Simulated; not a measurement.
# Run report: Si16O (charge −1), single-point calculation

The run: single-point calculation of Si16O (defect cell, 17 atoms in the cell, total charge −1). Method and program: DFT, PBE, plane waves, PAW, spin-polarised.

The structure derives from a Materials Project entry. Figures and captions count atoms from 1; the log counts them from 0 in places.

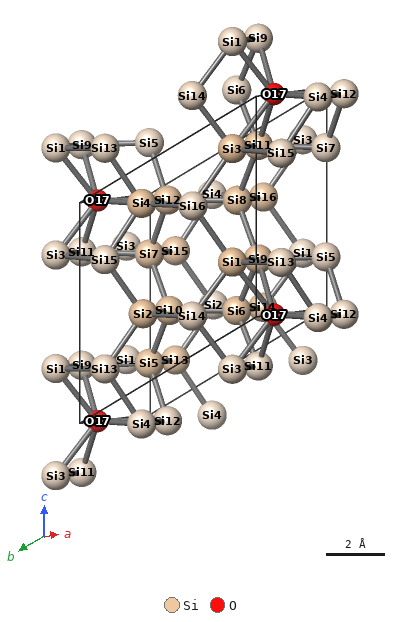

Fig. 1: The structure as given in the input (ball-and-stick view of the cell of the calculation, seen at an oblique angle; neighbours outside the cell are drawn fainter; atoms are numbered from 1 in the order of the input). Near neighbours in the crystal (not all of them lie inside the picture): Si has 1 O at 2.45 Å and 4 Si at 2.34 to 2.44 Å; Si has 4 Si at 2.35 to 2.44 Å; O has 6 Si at 2.45 Å.

**Key numbers**

- outcome: converged
- electrons treated: 71
- free energy: −10730.6516 eV
- Fermi energy: 6.215 eV
- gap on the k-point mesh: none (metallic)
- net moment of the cell: 0.35 μB
- integrated absolute moment: 0.37 μB
- largest force (length of the vector): 0.049 eV/Å
- hardware: 4 threads of Intel Xeon @ 2.50GHz (Skylake/Cascade Lake), 189 GiB of memory available, shared host
- wall time: 28 s (CPU time 98 s)
- peak memory: 0.87 GiB

**Remarks**

Settings chosen away from the usual ones: kpoints.mp_grid.grid set to [4, 4, 4] (from [3, 3, 3]); accuracy set to medium; basis.ecutwfc removed.

**Input**
```yaml
crystal:
  lattice:
    - [0.0, 0.0, 6.3650226989]
    - [-3.8512806406, 6.6706137436, 0.0]
    - [-3.8512806405, -6.6706137437, 0.0]
  atoms:
    - { symbol: Si, position: [0.0665261847, 0.1618482292, 0.3236964584], spin: 0.077 }
    - { symbol: Si, position: [0.0638907497, 0.6666666667, 0.3333333333] }
    - { symbol: Si, position: [0.0665261847, 0.1618482292, 0.8381517708], spin: 0.077 }
    - { symbol: Si, position: [0.0665261847, 0.6763035416, 0.8381517708], spin: 0.077 }
    - { symbol: Si, position: [0.5651210424, 0.8316642378, 0.1683357622], spin: 0.077 }
    - { symbol: Si, position: [0.5651210424, 0.3366715244, 0.1683357622], spin: 0.077 }
    - { symbol: Si, position: [0.5651210424, 0.8316642378, 0.6633284756], spin: 0.077 }
    - { symbol: Si, position: [0.5651703252, 0.3333333333, 0.6666666667] }
    - { symbol: Si, position: [0.4334738153, 0.1618482292, 0.3236964584], spin: 0.077 }
    - { symbol: Si, position: [0.4361092503, 0.6666666667, 0.3333333333] }
    - { symbol: Si, position: [0.4334738153, 0.1618482292, 0.8381517708], spin: 0.077 }
    - { symbol: Si, position: [0.4334738153, 0.6763035416, 0.8381517708], spin: 0.077 }
    - { symbol: Si, position: [0.9348789576, 0.8316642378, 0.1683357622], spin: 0.077 }
    - { symbol: Si, position: [0.9348789576, 0.3366715244, 0.1683357622], spin: 0.077 }
    - { symbol: Si, position: [0.9348789576, 0.8316642378, 0.6633284756], spin: 0.077 }
    - { symbol: Si, position: [0.9348296748, 0.3333333333, 0.6666666667] }
    - { symbol: O, position: [0.25, 0.0, 0.0], spin: 0.077 }
  host:
    lattice:
      - [3.8512806406, 0.0, 0.0]
      - [-1.9256403203, 3.3353068718, 0.0]
      - [0.0, 0.0, 6.3650226989]
    atoms:
      - { symbol: Si, position: [0.3333333333, 0.6666666667, 0.0629309398] }
      - { symbol: Si, position: [0.6666666667, 0.3333333333, 0.5629309398] }
      - { symbol: Si, position: [0.3333333333, 0.6666666667, 0.4370690602] }
      - { symbol: Si, position: [0.6666666667, 0.3333333333, 0.9370690602] }
total_charge: -1
basis:
  xc_grid: 2
kpoints:
  mp_grid: { grid: [4, 4, 4], shift: [0.0, 0.0, 0.0] }
hamiltonian:
  xc: pbe
scf:
  occupations: { method: gaussian, width: 0.02 }
output:
  forces: true
  eigenvalues: true
magnetization:
  spin_polarized: true
accuracy: medium
```

Command:
```bash
dft run input.yaml --threads 4 --pin off --max-ram 10240MiB --backend cpu --events-out ev --progress --plain --runs-dir out
```

**What the program printed**
```
Engine: dft, x86_64-unknown-linux-gnu
Pseudopotentials: kind: paw
Pseudopotential: Si, paw, valence charge 4, recommended cutoff 420 eV (normal), Si.paw
Pseudopotential: O, paw, valence charge 6, recommended cutoff 420 eV (normal), O.paw
Functional definition: PBE
  parameter kappa = 0.804
  parameter beta = 0.06672455060314922
  exchange = pbe_x(kappa = kappa, mu = beta*pi^2/3)
  correlation = pbe_c(beta = beta)
Crystal: 17 atoms, lattice volume = 327.040 Å³
Basis set: ecut = 420 eV, 6375 PW (Γ), exchange–correlation on 90×108×108 points (8 copies of the dense FFT grid, shifted against one another)
Bands: 54, of which v1, the nominal top of the filled ones, is band 36 counted from 1 (35 counted from 0)
Symmetry: 12 space group operations
Space group: P-6m2 (ITA 187), of the structure as read, at distance tolerance 6.9e-5 Å
Magnetic group: BNS 187.209 (UNI 1439), of the structure as read, at distance tolerance 6.9e-5 Å
k-points: 12 of 64 (time reversal used)
Non-local potential: Si, projectors of the file, l = 0: 2, l = 1: 2, l = 2: 2
Non-local potential: O, projectors of the file, l = 0: 2, l = 1: 2, l = 2: 1
PAW form: soft (Blöchl's): semilocal exchange-correlation on the pseudo side does not see the compensation charge
PAW one-centre angular grid: Si, 110 points (default); XC on 64 Gauss nodes
PAW one-centre angular grid: O, 110 points (default); XC on 64 Gauss nodes
Initial density: superposition of atomic densities (chi_scale 0.1, normalization cell, long waves kept (reshape's long-wave potential 0.50 eV rms))
Starting moments: Σ|m| = 1.001 μB on 13 of 17 sites
Initial wavefunctions: pseudopotential atomic-orbital guess
Functional: x = pbe(κ = 0.804, μ = 0.2195149727645171), c = pbe(β = 0.06672455060314922)
SCF iter   1: F=—  HF=-10741.752803 eV  |F-HF|=—  |Δ(HF+E_count)|=         —  Δρ=7.19e-2 (↑7.19e-2 ↓7.18e-2)  dr2=1.37e2  dr2_m=6.62e-3  M=0.308 μB ∫|m|=0.314 μB  β_m=0.30  ethr=3.10e-3  ⟨swp⟩=7.5  Hψ=6523  notcnv=0  defer=27
preconditioner: auto → Kerker (q_TF=auto, 2.115 Å⁻¹)  [metal: Δε(μ)=0.023 eV  Ē_g=8.107 eV  σ=0.020 eV  W_gap=0.46  n_scr=46 (ndim 8)  ℏωp=17.3 eV  f_vac=0.000  D(μ)=11.94/eV (n_scr^D=94)]
spin=Collinear: Kerker preconditioning applied to the charge; magnetization (m = ρ↑ − ρ↓) channel mixes plain (no charge-response kernel on spin).
SCF iter   2: F=—  HF=-10733.401478 eV  |F-HF|=—  |Δ(HF+E_count)|=    8.35e0  Δρ=3.46e-2 (↑3.38e-2 ↓3.46e-2)  dr2=1.32e1  dr2_m=5.53e-3  M=0.163 μB ∫|m|=0.187 μB  β_m=0.30  ethr=3.10e-3  ⟨swp⟩=3.8  Hψ=3762  notcnv=0  defer=276
preconditioner: auto → Resta (q_TF=auto, 2.115 Å⁻¹)  ε∞=5.5  [insulator: Δε(μ)=0.027 eV  Ē_g=8.034 eV  σ=0.020 eV  W_gap=0.52  n_scr=46 (ndim 8)  ℏωp=17.1 eV  f_vac=0.000  D(μ)=4.42/eV (n_scr^D=20)  ε∞_Penn≈5.5]
spin=Collinear: Resta preconditioning applied to the charge; magnetization (m = ρ↑ − ρ↓) channel mixes plain (no charge-response kernel on spin).
SCF iter   3: F=—  HF=-10731.315174 eV  |F-HF|=—  |Δ(HF+E_count)|=    2.09e0  Δρ=1.62e-2 (↑1.62e-2 ↓1.58e-2)  dr2=3.24e0  dr2_m=3.21e-3  M=0.279 μB ∫|m|=0.290 μB  β_m=0.30  ethr=3.10e-3  ⟨swp⟩=2.4  Hψ=2516  notcnv=0  defer=292
SCF iter   4: F=—  HF=-10730.933921 eV  |F-HF|=—  |Δ(HF+E_count)|=   3.81e-1  Δρ=1.29e-2 (↑1.24e-2 ↓1.29e-2)  dr2=2.53e0  dr2_m=1.52e-3  M=0.193 μB ∫|m|=0.206 μB  β_m=0.30  ethr=3.10e-3  ⟨swp⟩=2.8  Hψ=2375  notcnv=0  defer=303
SCF iter   5: F=—  HF=-10730.723272 eV  |F-HF|=—  |Δ(HF+E_count)|=   2.11e-1  Δρ=6.99e-3 (↑5.82e-3 ↓6.99e-3)  dr2=7.22e-1  dr2_m=2.03e-3  M=0.096 μB ∫|m|=0.115 μB  β_m=0.30  ethr=3.10e-3  ⟨swp⟩=2.5  Hψ=2247  notcnv=0  defer=306
SCF iter   6: F=—  HF=-10730.639842 eV  |F-HF|=—  |Δ(HF+E_count)|=   8.34e-2  Δρ=1.42e-3 (↑1.42e-3 ↓1.21e-3)  dr2=2.31e-2  dr2_m=1.52e-3  M=0.275 μB ∫|m|=0.280 μB  β_m=0.30  ethr=1.02e-3  ⟨swp⟩=2.2  Hψ=1716  notcnv=0  defer=306
SCF iter   7: F=—  HF=-10730.646619 eV  |F-HF|=—  |Δ(HF+E_count)|=   6.78e-3  Δρ=8.96e-4 (↑8.96e-4 ↓7.83e-4)  dr2=3.26e-3  dr2_m=1.51e-3  M=0.298 μB ∫|m|=0.302 μB  β_m=0.30  ethr=3.25e-5  ⟨swp⟩=3.0  Hψ=1996  notcnv=0  defer=306
SCF iter   8: F=—  HF=-10730.649160 eV  |F-HF|=—  |Δ(HF+E_count)|=   2.54e-3  Δρ=7.54e-4 (↑7.54e-4 ↓6.11e-4)  dr2=8.38e-4  dr2_m=1.22e-3  M=0.311 μB ∫|m|=0.315 μB  β_m=0.30  ethr=4.58e-6  ⟨swp⟩=2.0  Hψ=1580  notcnv=0  defer=306
SCF iter   9: F=—  HF=-10730.650454 eV  |F-HF|=—  |Δ(HF+E_count)|=   1.29e-3  Δρ=7.36e-4 (↑4.94e-4 ↓7.36e-4)  dr2=3.30e-4  dr2_m=1.11e-3  M=0.323 μB ∫|m|=0.327 μB  β_m=0.30  ethr=1.18e-6  ⟨swp⟩=2.0  Hψ=1880  notcnv=0  defer=306
Mixer restart at iter 9: flushing history
spin-set hold released at iteration 9 (site moments contracting): the magnetisation degrees of freedom join the quasi-Newton model from the next iteration; the mixer history was flushed
SCF iter  10: F=—  HF=-10730.650763 eV  |F-HF|=—  |Δ(HF+E_count)|=   3.10e-4  Δρ=5.34e-4 (↑5.34e-4 ↓5.29e-4)  dr2=5.32e-5  dr2_m=8.23e-4  M=0.331 μB ∫|m|=0.337 μB  β_m=0.65  ethr=4.65e-7  ⟨swp⟩=2.0  Hψ=1473  notcnv=0  defer=306
SCF iter  11: F=—  HF=-10730.651435 eV  |F-HF|=—  |Δ(HF+E_count)|=   6.72e-4  Δρ=5.56e-4 (↑1.45e-4 ↓5.56e-4)  dr2=8.50e-4  dr2_m=3.41e-4  M=0.348 μB ∫|m|=0.356 μB  β_m=0.67  ethr=7.49e-8  ⟨swp⟩=2.9  Hψ=2319  notcnv=0  defer=306
SCF iter  12: F=—  HF=-10730.651565 eV  |F-HF|=—  |Δ(HF+E_count)|=   1.30e-4  Δρ=4.91e-5 (↑4.91e-5 ↓4.48e-5)  dr2=6.61e-6  dr2_m=5.97e-6  M=0.355 μB ∫|m|=0.370 μB  β_m=0.76  ethr=7.49e-8  ⟨swp⟩=3.1  Hψ=2336  notcnv=0  defer=306
SCF iter  13: F=—  HF=-10730.651606 eV  |F-HF|=—  |Δ(HF+E_count)|=   4.04e-5  Δρ=1.81e-5 (↑1.81e-5 ↓1.32e-5)  dr2=3.73e-7  dr2_m=6.55e-7  M=0.353 μB ∫|m|=0.368 μB  β_m=0.88  ethr=9.30e-9  ⟨swp⟩=2.0  Hψ=1895  notcnv=0  defer=306
SCF iter  14: F=—  HF=-10730.651606 eV  |F-HF|=—  |Δ(HF+E_count)|=   8.26e-7  Δρ=6.00e-6 (↑4.64e-6 ↓6.00e-6)  dr2=1.83e-8  dr2_m=8.25e-8  M=0.353 μB ∫|m|=0.368 μB  β_m=0.93  ethr=1.41e-10  ⟨swp⟩=15.7  Hψ=8415  notcnv=0
SCF iter  15: F=—  HF=-10730.651607 eV  |F-HF|=—  |Δ(HF+E_count)|=   5.90e-8  Δρ=8.56e-7 (↑8.56e-7 ↓7.42e-7)  dr2=1.86e-9  dr2_m=1.77e-9  M=0.353 μB ∫|m|=0.368 μB  β_m=0.97  ethr=2.57e-11  ⟨swp⟩=4.0  Hψ=3463  notcnv=0
SCF iter  16: F=-10730.651607 eV  HF=-10730.651607 eV  |F-HF|=2.18e-11  |Δ(HF+E_count)|=   1.96e-9  Δρ=1.28e-7 (↑1.28e-7 ↓1.22e-7)  dr2=1.46e-10  dr2_m=3.57e-11  M=0.353 μB ∫|m|=0.368 μB  ethr=2.62e-12  ⟨swp⟩=3.0  Hψ=2700  notcnv=0
SCF 1 converged in 16 iterations: F = -10730.651607 eV  dr2 = 1.46e-10
  greatest PAW one-centre occupation: 0.878 electrons in one spin orbital (limit 2), on the O atom at site 16 (counted from 0), in its partial waves of l = 0
```

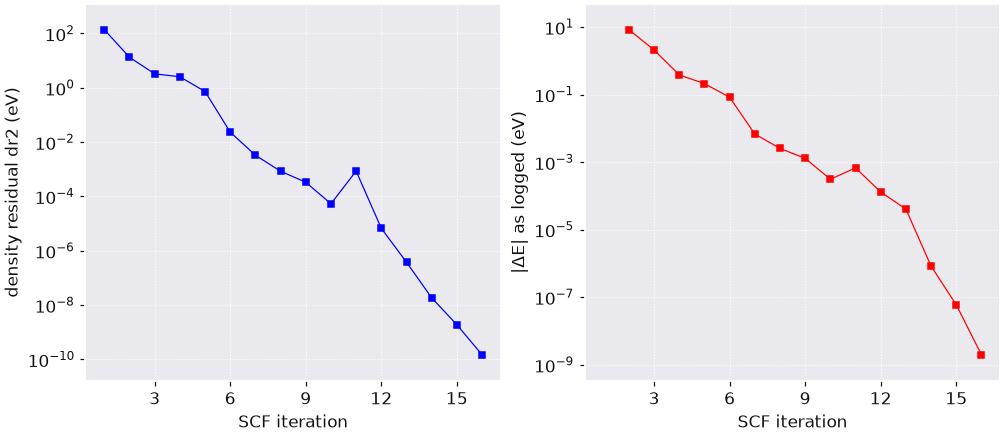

Fig. 2: Convergence of the self-consistent field: density residual dr2 and size of the energy change against the SCF iteration. The residual comes down, with one marked jump up, by a factor of about 15, at step 11.

```
SCF converged after 16 iterations
Magnetization: 0.3530 μB (35.6765 up, 35.3235 down)
Absolute magnetization: 0.3680 μB (∫|ρ↑−ρ↓|, with the PAW one-centre terms)
Spin contamination: 0.0011 ħ² per cell (⟨S²⟩ above its minimum at these occupations)
Per-site moments (μB) at R_I (Å): [(0.008647155818960013, 0.963447374206586), (0.0008824909429750427, 0.9691466797519135), (0.008647155818959952, 0.963447374206586), (0.008647155818960032, 0.963447374206586), (0.0036472854705039705, 0.9691466797519138), (0.0036472854705039423, 0.9691466797519137), (0.0036472854705039545, 0.9691466797519137), (0.01905782758874666, 0.9705671873141519), (0.008647155818960035, 0.963447374206586), (0.0008824909429750449, 0.9691466797519137), (0.008647155818960002, 0.963447374206586), (0.008647155818959995, 0.963447374206586), (0.0036472854705039584, 0.9691466797519137), (0.0036472854705039658, 0.9691466797519135), (0.003647285470503986, 0.9691466797519135), (0.01905782758874668, 0.9705671873141519), (0.12206307407350628, 1.0126156585396326)]
Free energy (F): -10730.651607 eV
Harris-Foulkes:  -10730.651607 eV  (|F-HF|=2.18e-11)
Internal energy: -10730.650305 eV  (E = F + TS)
E sigma→0 (E₀):  -10730.650956 eV
Entropy (-TS):   -0.001302 eV (-0.077 meV/atom)
Fermi energy:    6.214607 eV
--- Per-component energies (eV) ---
  E_band       = 75.934639
  E_kinetic    = 827.424934
  E_local      = -1028.499281  (includes V_loc(G=0)·N_el)
  E_nonlocal   = 465.457925
  E_hartree    = 368.794615
  E_xc         = -964.786618
  E_vxc        = -852.358487  (∫ρ·V_xc dr)
  E_paw        = -8361.154355  (= ΣΔE_a)
  E_vpaw       = -73.682014  (= ΣTr[D̂ρ^β])
  E_aug_tail   = 0.002430  (compensation charges beyond the density's cutoff)
  E_ewald      = -2037.889955
  E_smearing   = -0.001302  (= −TS)
  E_closure    = 0.000000  (closes the sum)
  E_deformation_potential = -12.614086  (in the stress; not in F)
  Σ components = -10730.651607   (vs F -10730.651607, Δ=0.00e0)
--- Forces (eV/Å), atoms counted from 1 ---
  atom   1  Si     0.02928322     0.01690667     0.03205033
  atom   2  Si     0.00000000    -0.00000000     0.04939887
  atom   3  Si     0.00000000    -0.03381335     0.03205033
  atom   4  Si    -0.02928322     0.01690667     0.03205033
  atom   5  Si    -0.00000000     0.02177964     0.01356374
  atom   6  Si     0.01886172    -0.01088982     0.01356374
  atom   7  Si    -0.01886172    -0.01088982     0.01356374
  atom   8  Si    -0.00000000     0.00000000     0.02227520
  atom   9  Si     0.02928322     0.01690667    -0.03205033
  atom  10  Si     0.00000000    -0.00000000    -0.04939887
  atom  11  Si     0.00000000    -0.03381335    -0.03205033
  atom  12  Si    -0.02928322     0.01690667    -0.03205033
  atom  13  Si    -0.00000000     0.02177964    -0.01356374
  atom  14  Si     0.01886172    -0.01088982    -0.01356374
  atom  15  Si    -0.01886172    -0.01088982    -0.01356374
  atom  16  Si     0.00000000     0.00000000    -0.02227520
  atom  17  O      0.00000000    -0.00000000    -0.00000000
  max |Σ_I F_I| component: 4.34e-17 eV/Å
--- Band table (eV; the first three rows and the last of 24) ---
  k-point 0 ↑: bands = ["-10.8427", "-5.4519", "-3.7079", "-3.7079", "-3.4675", "-3.3920", "-2.0205", "-2.0205", "-1.6702", "-1.1838", "-1.1838", "-1.0467", "-0.5284", "0.2011", "0.5513", "0.5513", "1.2193", "1.2193", "1.8955", "2.9133", "2.9133", "3.3848", "3.3954", "3.3954", "3.9079", "4.5031", "4.7881", "4.7881", "5.0141", "5.0587", "5.0587", "5.4482", "5.4482", "5.9454", "6.5419", "6.5419", "6.8981", "6.8981", "7.1972", "7.6720", "8.6741", "8.6741", "8.7633", "8.7839", "8.7839", "9.2866", "9.2866", "9.3877", "9.7545", "9.9683", "10.2686", "10.5153", "10.5153", "10.6236"]
  k-point 1 ↑: bands = ["-10.8418", "-5.3159", "-4.1209", "-3.7806", "-3.5069", "-3.2886", "-1.8906", "-1.8219", "-1.7011", "-1.2754", "-1.2681", "-1.1522", "-0.5309", "0.6498", "0.8477", "1.2468", "1.2910", "1.4959", "1.9535", "2.4946", "2.4992", "3.2581", "3.4670", "3.5662", "3.6073", "3.7297", "4.0414", "4.3517", "4.3924", "5.1857", "5.2015", "5.2357", "5.5324", "5.5559", "5.8217", "6.2379", "7.1813", "8.0392", "8.0471", "8.3029", "8.3541", "8.9398", "9.0054", "9.1078", "9.2657", "9.2713", "9.9242", "9.9764", "10.0036", "10.0281", "10.1535", "10.7023", "10.7331", "10.7374"]
  k-point 2 ↑: bands = ["-10.8409", "-5.0402", "-4.6381", "-3.8437", "-3.5112", "-2.8654", "-2.6121", "-1.6385", "-1.6157", "-1.3523", "-1.2637", "-0.7644", "-0.4508", "1.1941", "1.1964", "1.3704", "1.6362", "1.8780", "1.8942", "2.2279", "2.6340", "2.7772", "3.0877", "3.2735", "3.4105", "3.5050", "3.7352", "3.7413", "4.0190", "4.6128", "4.9477", "5.4464", "5.5742", "5.5832", "5.8350", "5.8589", "7.4711", "7.7790", "7.9285", "8.4860", "9.3465", "9.4109", "9.4474", "9.5277", "9.9590", "10.0225", "10.2201", "10.2753", "10.4137", "10.5804", "10.6563", "10.6606", "10.9158", "10.9215"]
  k-point 11 ↓: bands = ["-10.6541", "-4.4154", "-4.2652", "-3.8334", "-3.6989", "-3.5467", "-3.3313", "-2.5788", "-2.3780", "-0.8421", "-0.8237", "0.5019", "0.5890", "0.7074", "0.7682", "1.5485", "1.7170", "2.1986", "2.3609", "2.6772", "3.0882", "3.2680", "3.4371", "3.6573", "3.6574", "3.8156", "3.8935", "3.9687", "4.0486", "4.2906", "4.3955", "4.4805", "4.5164", "5.3977", "5.6701", "6.2448", "7.9806", "8.1978", "8.4302", "8.4432", "8.5280", "8.9461", "9.1060", "9.3176", "9.3545", "9.5519", "9.5802", "9.6953", "9.9003", "10.2773", "10.2961", "10.7010", "10.9233", "10.9778"]
```
